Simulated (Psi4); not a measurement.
# TPSS/6-311+G(d,p) run of C2H5Cl (SMILES CCCl)

Aim: the vertical ionisation energy of C2H5Cl at TPSS/6-311+G**, from 2 runs. 

The calculation is run with Psi4 1.11.

**Experimental background.**

NIST CCCBDB quotes, for the gas: dipole moment 2.05 D.

How close the calculation comes is told below.

## 1. The system as given

C2H5Cl has 8 atoms, charge 0, and is taken as a singlet. SMILES: `CCCl`. The coordinates come from a PBE0-D4/def2-TZVP relaxation.

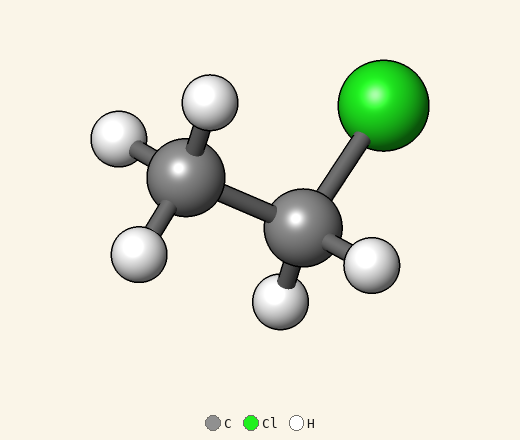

The structure, seen from a chosen angle (carbon grey, chlorine green, hydrogen white).

## 2. Energy and forces at TPSS/6-311+G(d,p)

job.inp reads:

```
memory 1.6 GB

molecule molecule1 {
  0 1
  C
  C 1 r2
  Cl 2 r3 1 a3
  H 1 r4 2 a4 3 d4
  H 1 r5 4 a5 2 d5
  H 1 r6 5 a6 4 d6
  H 2 r7 1 a7 6 d7
  H 2 r8 7 a8 1 d8

  r2 = 1.506923
  r3 = 1.787781
  a3 = 111.44782
  r4 = 1.093885
  a4 = 109.57172
  d4 = 179.99665
  r5 = 1.090996
  a5 = 108.39042
  d5 = 121.29063
  r6 = 1.090988
  a6 = 108.36718
  d6 = -117.43273
  r7 = 1.089445
  a7 = 111.91922
  d7 = -179.16195
  r8 = 1.089452
  a8 = 108.6952
  d8 = 124.12263
  units angstrom
  symmetry c1
}

set {
  basis 6-311+G**
  puream true
  e_convergence 1e-09
  d_convergence 1e-08
  scf_type pk
  dft_radial_points 99
  dft_spherical_points 590
}

energy_value, wavefunction = gradient('tpss', return_wfn=True)
print_variables()
```

On the command line:

```bash
psi4 -n 1 job.inp job.out
```

job.out:

```text
[...]
  Running in c1 symmetry.
[...]
  Nuclear repulsion =  103.174910987041400
[...]
  Multiplicity = 1
[...]
  Nalpha       = 17
  Nbeta        = 17
[...]
    Number of basis functions: 104
[...]
   @RKS iter   1:  -539.04290298028263    5.02194e-03   9.09737e-03 DIIS/ADIIS
[...]
   @RKS iter  11:  -539.49559571887335   -7.04858e-12   9.21009e-09 DIIS
[...]
    Orbital Energies [Eh]
    ---------------------
    Doubly Occupied:
       1A   -100.997275     2A    -10.046572     3A     -9.993498
       4A     -9.234411     5A     -7.016717     6A     -7.005459
       7A     -7.005371     8A     -0.801465     9A     -0.692375
      10A     -0.575867    11A     -0.439940    12A     -0.417773
      13A     -0.375922    14A     -0.343379    15A     -0.340653
      16A     -0.261509    17A     -0.260043
[...]
  @RKS Final Energy:  -539.49559571887335
   => Energetics <=
    Nuclear Repulsion Energy =            103.1749109870414003
    One-Electron Energy =                -945.7380284612754622
    Two-Electron Energy =                 344.0891644506062903
    DFT Exchange-Correlation Energy =     -41.0216426952455464
    Empirical Dispersion Energy =           0.0000000000000000
    VV10 Nonlocal Energy =                  0.0000000000000000
    Total Energy =                       -539.4955957188733464
[...]
 Multipole Moments:
 ------------------------------------------------------------------------------------
     Multipole            Electronic (a.u.)      Nuclear  (a.u.)        Total (a.u.)
 ------------------------------------------------------------------------------------
 L = 1.  Multiply by 2.5417464519 to convert [e a0] to [Debye]
 Dipole X            :          0.0000063           -0.0000078           -0.0000016
 Dipole Y            :         -5.0621348            5.8277699            0.7656352
 Dipole Z            :          4.7662507           -5.1442856           -0.3780348
 Magnitude           :                                                    0.8538779
[...]
  -Total Gradient:
     Atom            X                  Y                   Z
    ------   -----------------  -----------------  -----------------
       1        0.000004493008     0.000349783622     0.005920130471
       2       -0.000004347342    -0.010996972752    -0.001879758905
       3        0.000000095610     0.013209528925    -0.005755163254
       4       -0.000000135646    -0.002670672916     0.000883450175
       5        0.002154550522     0.001004746650     0.001195431994
       6       -0.002158547466     0.001007326420     0.001196573038
       7        0.001896844067    -0.000952346373    -0.000780770121
       8       -0.001892953318    -0.000951287518    -0.000778816546
[...]
```

Run time: 44 s. Hardware: 1 thread of Intel Xeon 6975P-C (Granite Rapids), shared host; peak memory 0.7 GiB.

## 3. The doublet cation: a single-point energy at UTPSS/6-311+G(d,p)

c2h5cl.inp reads:

```
memory 1.6 GB

molecule molecule1 {
  1 2
  C
  C 1 R2
  Cl 2 R3 1 A3
  H 1 R4 2 A4 3 D4
  H 1 R5 4 A5 2 D5
  H 1 R6 5 A6 4 D6
  H 2 R7 1 A7 6 D7
  H 2 R8 7 A8 1 D8

  R2 = 1.506923
  R3 = 1.787781
  A3 = 111.44782
  R4 = 1.093885
  A4 = 109.57172
  D4 = 179.99665
  R5 = 1.090996
  A5 = 108.39042
  D5 = 121.29063
  R6 = 1.090988
  A6 = 108.36718
  D6 = -117.43273
  R7 = 1.089445
  A7 = 111.91922
  D7 = -179.16195
  R8 = 1.089452
  A8 = 108.6952
  D8 = 124.12263
  symmetry c1
  no_reorient
  no_com
}

set globals {
  basis 6-311+G**
  reference uks
  puream true
  e_convergence 1e-09
  d_convergence 1e-08
  scf_type pk
  dft_radial_points 99
  dft_spherical_points 590
  maxiter 100
}

energy_value, wavefunction = energy('tpss', return_wfn=True)
oeprop(wavefunction, 'MAYER_INDICES', 'QUADRUPOLE', 'MULLIKEN_CHARGES')
print_variables()
```

On the command line:

```bash
psi4 c2h5cl.inp c2h5cl.out -n 1
```

c2h5cl.out (excerpt; [...] marks lines left out):

```text
[...]
  Running in c1 symmetry.
[...]
  Nuclear repulsion =  103.174910987041400
[...]
  Multiplicity = 2
[...]
  Nalpha       = 17
  Nbeta        = 16
[...]
    Number of basis functions: 104
[...]
   @UKS iter   1:  -538.60209312594236    4.45832e-01   9.31057e-03 DIIS/ADIIS
[...]
   @UKS iter  14:  -539.10023645193326   -4.06999e-11   7.47175e-09 DIIS
[...]
   @S^2 Observed:                7.521149348E-01
[...]
  @UKS Final Energy:  -539.10023645193326
   => Energetics <=
    Nuclear Repulsion Energy =            103.1749109870414003
    One-Electron Energy =                -936.2518967306949662
    Two-Electron Energy =                 334.6569056166221117
    DFT Exchange-Correlation Energy =     -40.6801563249017306
    Empirical Dispersion Energy =           0.0000000000000000
    VV10 Nonlocal Energy =                  0.0000000000000000
    Total Energy =                       -539.1002364519332559
[...]
 Multipole Moments:
 ------------------------------------------------------------------------------------
     Multipole            Electronic (a.u.)      Nuclear  (a.u.)        Total (a.u.)
 ------------------------------------------------------------------------------------
 L = 1.  Multiply by 2.5417464519 to convert [e a0] to [Debye]
 Dipole X            :          0.0000179           -0.0000078            0.0000101
 Dipole Y            :         -5.0176067            5.8277699            0.8101632
 Dipole Z            :          4.9362983           -5.1442856           -0.2079872
 Magnitude           :                                                    0.8364348
 L = 2.  Multiply by 1.3450342976 to convert [e a0^2] to [Debye ang]
 Quadrupole XX       :        -26.7272182           11.1869350          -15.5402832
 Quadrupole XY       :          0.0000683           -0.0000145            0.0000538
[...]
  Mulliken Charges: (a.u.)
   Center  Symbol    Alpha    Beta     Spin     Total
       1     C     3.25516  3.24435  0.01081 -0.49951
       2     C     3.31793  3.28668  0.03125 -0.60460
       3    CL     8.48345  7.79574  0.68771  0.72081
       4     H     0.38087  0.38367 -0.00279  0.23546
       5     H     0.40098  0.36106  0.03991  0.23796
       6     H     0.40098  0.36106  0.03992  0.23796
       7     H     0.38032  0.28373  0.09659  0.33596
       8     H     0.38032  0.28372  0.09661  0.33596
   Total alpha = 17.00000, Total beta = 16.00000, Total charge =  1.00000
[...]
```

Wall time 65 s (1 thread of Intel Xeon 6975P-C (Granite Rapids), shared host); peak memory 0.7 GiB.

## 4. Outcome

Level: TPSS/6-311+G**.

```
                                          quantity          value
                      singlet C2H5Cl: total energy  -539.49560 Eh
                     singlet C2H5Cl: dipole moment         2.17 D
                       singlet C2H5Cl: HOMO energy       -7.08 eV
                       singlet C2H5Cl: LUMO energy       -0.28 eV
                     singlet C2H5Cl: HOMO–LUMO gap        6.80 eV
          singlet C2H5Cl: largest force on an atom     0.741 eV/Å
                      doublet cation: total energy  -539.10024 Eh
doublet cation: HOMO energy (highest over α and β)      -14.57 eV
 doublet cation: LUMO energy (lowest over α and β)      -14.29 eV
                              doublet cation: ⟨S²⟩          0.752
vertical ionisation energy (to the doublet cation)      10.758 eV
```

What this shows: The vertical ionisation energy comes to 10.76 eV (248 kcal/mol). The largest force (singlet C2H5Cl) is 0.74 eV/Å: the shape isn't a stationary point for this species at this level. The negative HOMO energy of the first species, 7.08 eV, lies 3.68 eV below that difference. At TPSS/6-311+G**: The measured dipole moment is 2.05 D (NIST CCCBDB); the computed value is 0.12 D (6 %) too high. Mulliken charges (doublet cation) run from -0.60 on C2 to +0.72 on Cl3; in a basis this large or diffuse they mean little.
